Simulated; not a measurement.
# Geometry relaxation, with input and output: C3H9B (part 1 of 2)

C3H9B, computed with RKS PBE0-D4/def2-TZVP.

Figures and captions count atoms from 1; the log counts them from 0 in places.

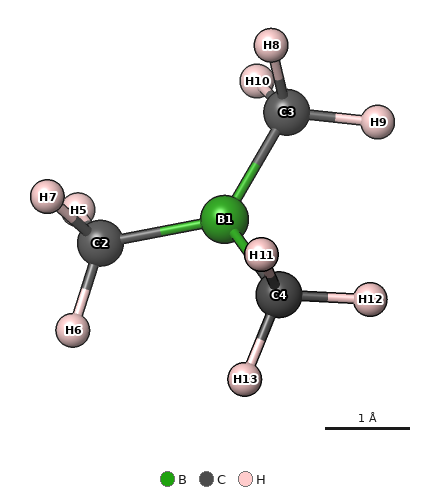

*The starting structure (ball-and-stick view, seen at a tilt; atoms are numbered from 1 in the order of the input).*

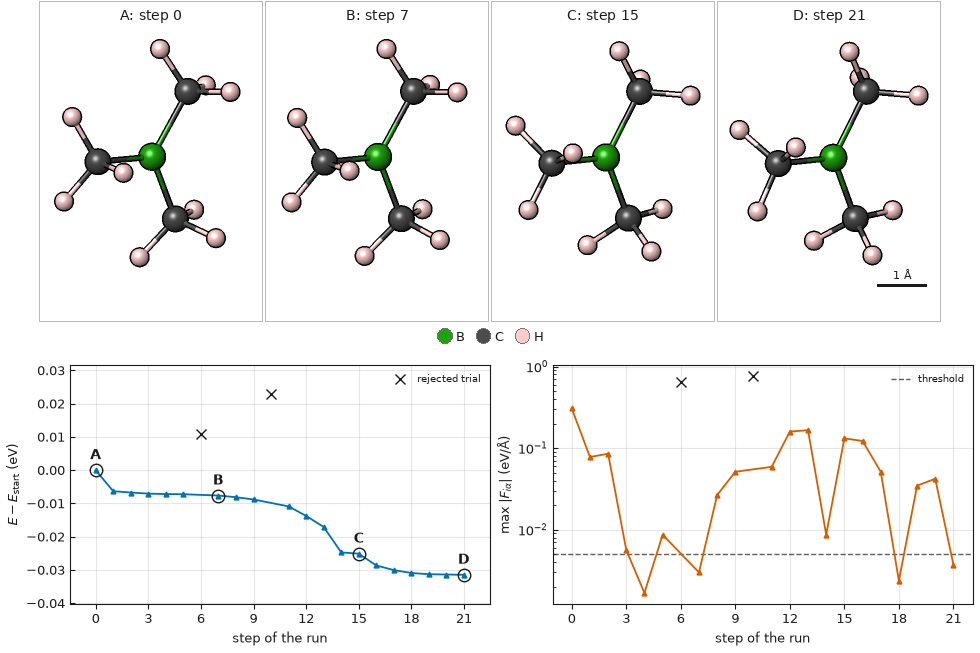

*Frames of the relaxation (ball-and-stick view, seen at a tilt) above the curves, on which the letters mark them (the first geometry is step 0 here and step 1 in the log).*

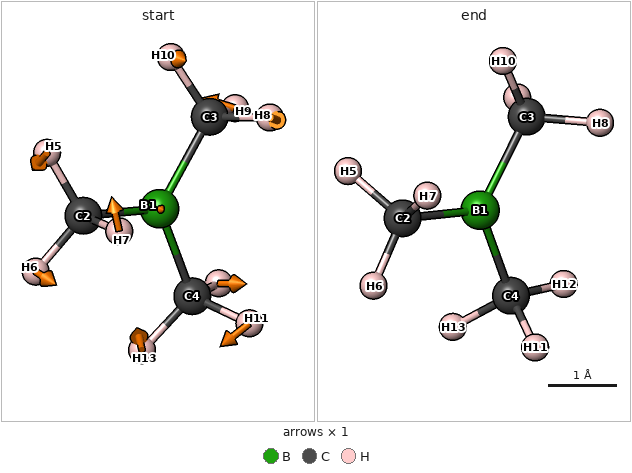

*Before (left) and after (right) the relaxation, at one scale (ball-and-stick view, seen at a tilt). The orange arrows give the displacements, at true length.*

The energy falls by 0.031 eV in 21 geometry steps. The largest force component goes from 0.31 to 0.0037 eV/Å. The line search rejected the trial steps at points 6, 10 (counted from 0) and went back. The largest move after the best rigid fit is that of H11, 0.59 Å. Largest moves by element: H 0.59 Å, B 0.11 Å, C 0.07 Å. Among the contacts that change: B1–C2 1.578 → 1.569 Å, C3–H9 1.093 → 1.098 Å. Among the angles that change: B1–C2–H5 115.4° → 109.7°, B1–C2–H7 105.1° → 109.7°, B1–C3–H9 113.3° → 109.2°. (Atoms are counted from 1 in the order of the input.)

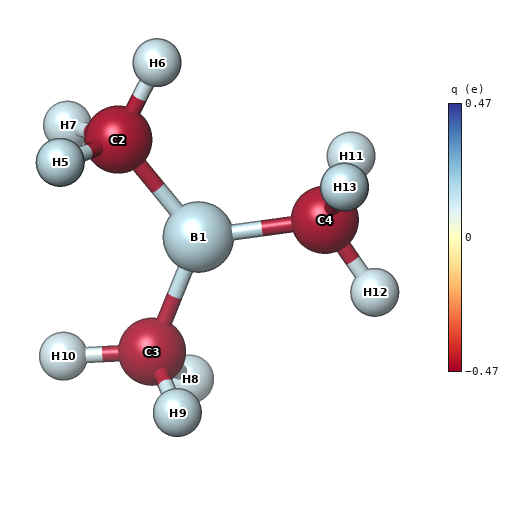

*Mulliken charges, as the colour of each atom (ball-and-stick view, seen at a tilt; atoms are numbered from 1 in the order of the input).*

By element: B +0.15, C −0.45 and H +0.12 to +0.14 e.

The input and output of the run follow.

### Input
```yaml
crystal:
  periodic: [false, false, false]
  atoms:
    - {symbol: B, position_ang: [-0.129375, -0.254896, -0.105644]}
    - {symbol: C, position_ang: [0.994494, -0.232117, 1.001897]}
    - {symbol: C, position_ang: [0.269203, -0.438776, -1.609714]}
    - {symbol: C, position_ang: [-1.636831, -0.269014, 0.321343]}
    - {symbol: H, position_ang: [1.973278, 0.131186, 0.670293]}
    - {symbol: H, position_ang: [0.711775, 0.241011, 1.948537]}
    - {symbol: H, position_ang: [1.164463, -1.288184, 1.260013]}
    - {symbol: H, position_ang: [0.239971, -1.518456, -1.820369]}
    - {symbol: H, position_ang: [-0.440372, 0.017616, -2.303956]}
    - {symbol: H, position_ang: [1.278891, -0.103438, -1.856514]}
    - {symbol: H, position_ang: [-1.938289, -1.324373, 0.400843]}
    - {symbol: H, position_ang: [-2.302246, 0.174231, -0.423260]}
    - {symbol: H, position_ang: [-1.836791, 0.182586, 1.295489]}
basis:
  gaussian: {orbitals: def2-TZVP}
hamiltonian: {xc: pbe0, dispersion: d4}
relax: {f_tol: 0.005, max_steps: 200}
```

Command:
```bash
dft run in.yaml --threads 8 --pin off --events-out ev --progress --plain --max-ram 19148MiB
```

### The program's output
```
Functional definition: PBE0
  name "PBE0"
  cite "Adamo & Barone, J. Chem. Phys. 110, 6158 (1999) doi:10.1063/1.478522"
  cite "Perdew, Burke & Ernzerhof, Phys. Rev. Lett. 77, 3865 (1996) doi:10.1103/PhysRevLett.77.3865"
  parent pbe
  parameter a = 0.25
  parameter kappa = 0.804
  parameter beta = 0.06672455060314922
  exchange = (1 - a)*pbe_x(kappa = kappa, mu = beta*pi^2/3) + a*exact_x
  correlation = pbe_c(beta = beta)
1105 factors; their error is unknown
mean field evaluation 1: about -3918.3053 eV, gradient 7.5e1 eV
mean field evaluation 2: about -3915.4236 eV, gradient 7.7e1 eV
mean field evaluation 4: about -3931.0211 eV, gradient 2.6e0 eV
mean field evaluation 8: about -3931.0384 eV, gradient 2.6e-2 eV
mean field evaluation 16: about -3931.0212 eV, gradient 3.9e-5 eV
mean field -3931.02118459 eV, -144.4623639917 hartree, gradient 3.9e-5 eV, S^2 0.000000; 0 other end points of the search recorded, 0 dependent functions left out
the calculation of the forces begins
reference -3931.02121659 eV, -144.4623651678 hartree; 16, 16 occupied and 162, 162 virtual orbitals, 1105 factors
relax step   1: F+E_penalty+E_count = -3931.18946589 eV  Δ(F+E_penalty+E_count) = +0.000e0 eV  max|allowed force component| = 3.069e-1 eV/Å  Δτ_max = 0.0000 Å  (26 SCF iters, accepted)
these checks for a lower state are left out or cut short: starts, cluster_reference, orbital_swaps, neighbouring_geometries, increment
1105 factors; their error is unknown
mean field -3931.02747342 eV, -144.4625951019 hartree, gradient 1.1e-5 eV, S^2 0.000000; 0 other end points of the search recorded, 0 dependent functions left out
[... from here on the field's lines of each further geometry are left out, up to the last ...]
relax step   2: F+E_penalty+E_count = -3931.19577503 eV  Δ(F+E_penalty+E_count) = -6.309e-3 eV  max|allowed force component| = 7.779e-2 eV/Å  Δτ_max = 0.0190 Å  (28 SCF iters, accepted)
relax step   3: F+E_penalty+E_count = -3931.19617654 eV  Δ(F+E_penalty+E_count) = -4.015e-4 eV  max|allowed force component| = 8.536e-2 eV/Å  Δτ_max = 0.0116 Å  (28 SCF iters, accepted)
relax step   4: F+E_penalty+E_count = -3931.19650724 eV  Δ(F+E_penalty+E_count) = -3.307e-4 eV  max|allowed force component| = 5.623e-3 eV/Å  Δτ_max = 0.0109 Å  (29 SCF iters, accepted)
relax step   5: F+E_penalty+E_count = -3931.19663292 eV  Δ(F+E_penalty+E_count) = -1.257e-4 eV  max|allowed force component| = 1.679e-3 eV/Å  Δτ_max = 0.0174 Å  (27 SCF iters, accepted)
relax step   6: F+E_penalty+E_count = -3931.19668563 eV  Δ(F+E_penalty+E_count) = -5.270e-5 eV  max|allowed force component| = 8.665e-3 eV/Å  Δτ_max = 0.0069 Å  (28 SCF iters, accepted)
relax step   7: F+E_penalty+E_count = -3931.17871066 eV  Δ(F+E_penalty+E_count) = +1.797e-2 eV  max|allowed force component| = 6.376e-1 eV/Å  Δτ_max = 0.1966 Å  (26 SCF iters, rejected (line search))
relax step   8: F+E_penalty+E_count = -3931.19708610 eV  Δ(F+E_penalty+E_count) = -4.005e-4 eV  max|allowed force component| = 2.995e-3 eV/Å  Δτ_max = 0.0279 Å  (26 SCF iters, accepted)
relax step   9: F+E_penalty+E_count = -3931.19758648 eV  Δ(F+E_penalty+E_count) = -5.004e-4 eV  max|allowed force component| = 2.654e-2 eV/Å  Δτ_max = 0.0272 Å  (27 SCF iters, accepted)
relax step  10: F+E_penalty+E_count = -3931.19825872 eV  Δ(F+E_penalty+E_count) = -6.722e-4 eV  max|allowed force component| = 5.126e-2 eV/Å  Δτ_max = 0.0319 Å  (27 SCF iters, accepted)
relax step  11: F+E_penalty+E_count = -3931.16660277 eV  Δ(F+E_penalty+E_count) = +3.166e-2 eV  max|allowed force component| = 7.636e-1 eV/Å  Δτ_max = 0.1979 Å  (26 SCF iters, rejected (line search))
relax step  12: F+E_penalty+E_count = -3931.20034981 eV  Δ(F+E_penalty+E_count) = -2.091e-3 eV  max|allowed force component| = 5.895e-2 eV/Å  Δτ_max = 0.0617 Å  (26 SCF iters, accepted)
relax step  13: F+E_penalty+E_count = -3931.20320783 eV  Δ(F+E_penalty+E_count) = -2.858e-3 eV  max|allowed force component| = 1.595e-1 eV/Å  Δτ_max = 0.0977 Å  (26 SCF iters, accepted)
relax step  14: F+E_penalty+E_count = -3931.20652415 eV  Δ(F+E_penalty+E_count) = -3.316e-3 eV  max|allowed force component| = 1.658e-1 eV/Å  Δτ_max = 0.0500 Å  (26 SCF iters, accepted)
relax step  15: F+E_penalty+E_count = -3931.21417437 eV  Δ(F+E_penalty+E_count) = -7.650e-3 eV  max|allowed force component| = 8.694e-3 eV/Å  Δτ_max = 0.0773 Å  (26 SCF iters, accepted)
relax step  16: F+E_penalty+E_count = -3931.21457244 eV  Δ(F+E_penalty+E_count) = -3.981e-4 eV  max|allowed force component| = 1.317e-1 eV/Å  Δτ_max = 0.0680 Å  (27 SCF iters, accepted)
relax step  17: F+E_penalty+E_count = -3931.21810059 eV  Δ(F+E_penalty+E_count) = -3.528e-3 eV  max|allowed force component| = 1.223e-1 eV/Å  Δτ_max = 0.0590 Å  (26 SCF iters, accepted)
relax step  18: F+E_penalty+E_count = -3931.21950186 eV  Δ(F+E_penalty+E_count) = -1.401e-3 eV  max|allowed force component| = 5.131e-2 eV/Å  Δτ_max = 0.0071 Å  (28 SCF iters, accepted)
relax step  19: F+E_penalty+E_count = -3931.22036927 eV  Δ(F+E_penalty+E_count) = -8.674e-4 eV  max|allowed force component| = 2.365e-3 eV/Å  Δτ_max = 0.0263 Å  (27 SCF iters, accepted)
relax step  20: F+E_penalty+E_count = -3931.22073065 eV  Δ(F+E_penalty+E_count) = -3.614e-4 eV  max|allowed force component| = 3.461e-2 eV/Å  Δτ_max = 0.0446 Å  (26 SCF iters, accepted)
relax step  21: F+E_penalty+E_count = -3931.22082789 eV  Δ(F+E_penalty+E_count) = -9.724e-5 eV  max|allowed force component| = 4.211e-2 eV/Å  Δτ_max = 0.0148 Å  (27 SCF iters, accepted)
the calculation of the forces begins
reference -3931.05276279 eV, -144.4635244694 hartree; 16, 16 occupied and 162, 162 virtual orbitals, 1105 factors
relax step  22: F+E_penalty+E_count = -3931.22091392 eV  Δ(F+E_penalty+E_count) = -8.604e-5 eV  max|allowed force component| = 3.720e-3 eV/Å  Δτ_max = 0.0049 Å  (29 SCF iters, accepted)
1105 factors; their error is unknown
mean field -3931.05273053 eV, -144.4635232836 hartree, gradient 9.4e-6 eV, S^2 0.000000; 1 other end points of the search recorded, 0 dependent functions left out
the calculation of the forces begins
reference -3931.05276279 eV, -144.4635244694 hartree; 16, 16 occupied and 162, 162 virtual orbitals, 1105 factors
Total energy: -3931.22094619 eV, -144.4697050954 hartree
Atom 0 at    -0.127212    -0.360252    -0.093775 Å, force    -0.000025     0.000039    -0.000503 eV/Å
Atom 1 at     0.974798    -0.302107     1.021344 Å, force    -0.002345     0.002396     0.000613 eV/Å
Atom 2 at     0.288852    -0.477356    -1.601971 Å, force     0.000328     0.000827     0.002687 eV/Å
Atom 3 at    -1.645015    -0.301314     0.299055 Å, force     0.003410     0.003166    -0.003720 eV/Å
Atom 4 at     1.651836     0.539477     0.827714 Å, force     0.000814     0.001137    -0.000610 eV/Å
Atom 5 at     0.603534    -0.216619     2.044699 Å, force     0.000763    -0.001197     0.000616 eV/Å
Atom 6 at     1.613177    -1.192187     0.957203 Å, force     0.000883    -0.001895     0.000806 eV/Å
Atom 7 at    -0.203617    -1.342308    -2.062836 Å, force    -0.000232    -0.001592    -0.001839 eV/Å
Atom 8 at    -0.099299     0.389310    -2.152608 Å, force    -0.000549     0.001172    -0.000666 eV/Å
Atom 9 at     1.362368    -0.548092    -1.789156 Å, force    -0.001054    -0.000994     0.000162 eV/Å
Atom 10 at    -1.880737    -1.146284     0.958904 Å, force    -0.000981    -0.002874     0.000740 eV/Å
Atom 11 at    -2.347350    -0.314471    -0.536989 Å, force    -0.000867    -0.001354     0.000419 eV/Å
Atom 12 at    -1.843164     0.589579     0.907375 Å, force    -0.000144     0.001168     0.001295 eV/Å
Dipole moment:     0.000060     0.000010    -0.000068 e Å
```

### Trajectory as extended XYZ (Å, eV, eV/Å), 22 frames, from step=1 to step=22
```
13
Properties=species:S:1:pos:R:3:forces:R:3 step=1 energy=-3931.18947
B    -0.1294   -0.2549   -0.1056    0.3069   0.0220   0.3007
C     0.9945   -0.2321    1.0019   -0.0344  -0.0989  -0.0259
C     0.2692   -0.4388   -1.6097   -0.0338   0.0104  -0.0690
C    -1.6368   -0.2690    0.3213   -0.0690   0.0139  -0.0356
H     1.9733    0.1312    0.6703   -0.1384   0.0818   0.0212
H     0.7118    0.2410    1.9485    0.0259   0.0670  -0.1443
H     1.1645   -1.2882    1.2600   -0.0170  -0.0972  -0.0082
H     0.2400   -1.5185   -1.8204   -0.0030   0.0095  -0.0027
H    -0.4404    0.0176   -2.3040   -0.0132  -0.0061  -0.0381
H     1.2789   -0.1034   -1.8565    0.0031  -0.0033   0.0133
H    -1.9383   -1.3244    0.4008   -0.0013   0.0095  -0.0030
H    -2.3022    0.1742   -0.4233   -0.0387  -0.0043  -0.0120
H    -1.8368    0.1826    1.2955    0.0130  -0.0042   0.0035
13
Properties=species:S:1:pos:R:3:forces:R:3 step=2 energy=-3931.19578
B    -0.1221   -0.2655   -0.0975    0.0777   0.0569   0.0719
C     0.9973   -0.2438    1.0057   -0.0118  -0.0778  -0.0053
C     0.2667   -0.4381   -1.6078    0.0008  -0.0026  -0.0314
C    -1.6349   -0.2688    0.3187   -0.0319   0.0006  -0.0004
H     1.9628    0.1427    0.6676   -0.0451   0.0094   0.0009
H     0.7096    0.2509    1.9376    0.0009   0.0055  -0.0449
H     1.1756   -1.2987    1.2713    0.0051   0.0239   0.0026
H     0.2357   -1.5163   -1.8251    0.0042  -0.0039  -0.0029
H    -0.4441    0.0216   -2.2995   -0.0020  -0.0010   0.0016
H     1.2767   -0.1037   -1.8546    0.0074  -0.0036  -0.0038
H    -1.9425   -1.3222    0.3975   -0.0029  -0.0034   0.0055
H    -2.2978    0.1766   -0.4278    0.0014  -0.0016  -0.0017
H    -1.8349    0.1828    1.2929   -0.0038  -0.0024   0.0079
13
Properties=species:S:1:pos:R:3:forces:R:3 step=3 energy=-3931.19618
B    -0.1200   -0.2631   -0.0957   -0.0050  -0.0854   0.0024
C     0.9967   -0.2527    1.0063    0.0037   0.0721  -0.0023
C     0.2684   -0.4378   -1.6081   -0.0117   0.0415   0.0083
C    -1.6353   -0.2683    0.3199    0.0115   0.0397  -0.0150
H     1.9545    0.1469    0.6634    0.0013  -0.0075   0.0114
H     0.7040    0.2499    1.9315    0.0105  -0.0088   0.0020
H     1.1853   -1.3018    1.2768    0.0019  -0.0263   0.0034
H     0.2346   -1.5155   -1.8266   -0.0053  -0.0046   0.0054
H    -0.4431    0.0259   -2.2963    0.0018  -0.0061  -0.0149
H     1.2790   -0.1060   -1.8574   -0.0032  -0.0020   0.0050
H    -1.9422   -1.3215    0.4026    0.0055  -0.0054  -0.0042
H    -2.2954    0.1753   -0.4299   -0.0156  -0.0052   0.0020
H    -1.8383    0.1861    1.2926    0.0046  -0.0023  -0.0037
13
Properties=species:S:1:pos:R:3:forces:R:3 step=4 energy=-3931.19651
B    -0.1206   -0.2669   -0.0959    0.0018  -0.0008   0.0019
C     0.9967   -0.2534    1.0068    0.0017  -0.0010   0.0025
C     0.2674   -0.4361   -1.6085    0.0037  -0.0031  -0.0019
C    -1.6357   -0.2664    0.3181   -0.0026  -0.0025   0.0030
H     1.9542    0.1491    0.6672    0.0008   0.0015  -0.0056
H     0.7046    0.2434    1.9351   -0.0056   0.0011   0.0010
H     1.1903   -1.3035    1.2743   -0.0038  -0.0020  -0.0048
H     0.2336   -1.5139   -1.8284   -0.0013   0.0019   0.0034
H    -0.4428    0.0270   -2.2985   -0.0017   0.0013  -0.0002
H     1.2786   -0.1053   -1.8563    0.0003   0.0006   0.0030
H    -1.9406   -1.3198    0.4121    0.0039   0.0018  -0.0001
H    -2.2994    0.1675   -0.4342   -0.0003  -0.0001  -0.0018
H    -1.8381    0.1956    1.2872    0.0030   0.0013  -0.0006
13
Properties=species:S:1:pos:R:3:forces:R:3 step=5 energy=-3931.19663
B    -0.1211   -0.2661   -0.0964   -0.0010  -0.0001  -0.0011
C     0.9954   -0.2544    1.0068    0.0002   0.0000   0.0006
C     0.2686   -0.4354   -1.6084    0.0013   0.0004  -0.0004
C    -1.6361   -0.2654    0.3177   -0.0004   0.0007   0.0009
H     1.9498    0.1571    0.6692   -0.0004   0.0009   0.0003
H     0.7003    0.2321    1.9395   -0.0003  -0.0010   0.0004
H     1.1959   -1.3060    1.2629    0.0006  -0.0007  -0.0012
H     0.2266   -1.5125   -1.8299   -0.0006   0.0000   0.0005
H    -0.4373    0.0341   -2.2987    0.0001   0.0011   0.0006
H     1.2826   -0.1113   -1.8536   -0.0007  -0.0010   0.0005
H    -1.9351   -1.3187    0.4285    0.0010   0.0000   0.0017
H    -2.3032    0.1548   -0.4393    0.0001  -0.0012  -0.0010
H    -1.8381    0.2094    1.2807    0.0003   0.0008  -0.0016
13
Properties=species:S:1:pos:R:3:forces:R:3 step=6 energy=-3931.19669
B    -0.1213   -0.2665   -0.0965   -0.0003   0.0087  -0.0009
C     0.9953   -0.2552    1.0069   -0.0013  -0.0082   0.0039
C     0.2685   -0.4349   -1.6085    0.0045  -0.0058  -0.0009
C    -1.6362   -0.2648    0.3173   -0.0041  -0.0054  -0.0008
H     1.9486    0.1601    0.6707   -0.0005   0.0015  -0.0020
H     0.6991    0.2273    1.9413   -0.0015   0.0002   0.0000
H     1.1991   -1.3071    1.2597    0.0002   0.0031  -0.0035
H     0.2241   -1.5118   -1.8308   -0.0012   0.0015  -0.0003
H    -0.4359    0.0366   -2.2988   -0.0003   0.0016   0.0023
H     1.2834   -0.1131   -1.8530    0.0002  -0.0001  -0.0003
H    -1.9334   -1.3181    0.4351    0.0015   0.0031   0.0032
H    -2.3044    0.1493   -0.4421    0.0023  -0.0009   0.0007
H    -1.8387    0.2155    1.2775    0.0004   0.0007  -0.0013
```

Timing: the PBE0-D4/def2-TZVP relaxation behind this (13 atoms in its input) needed 27 s on 8 threads of Arm Neoverse V1. The host was shared, so the time is rough. The program was a development build.
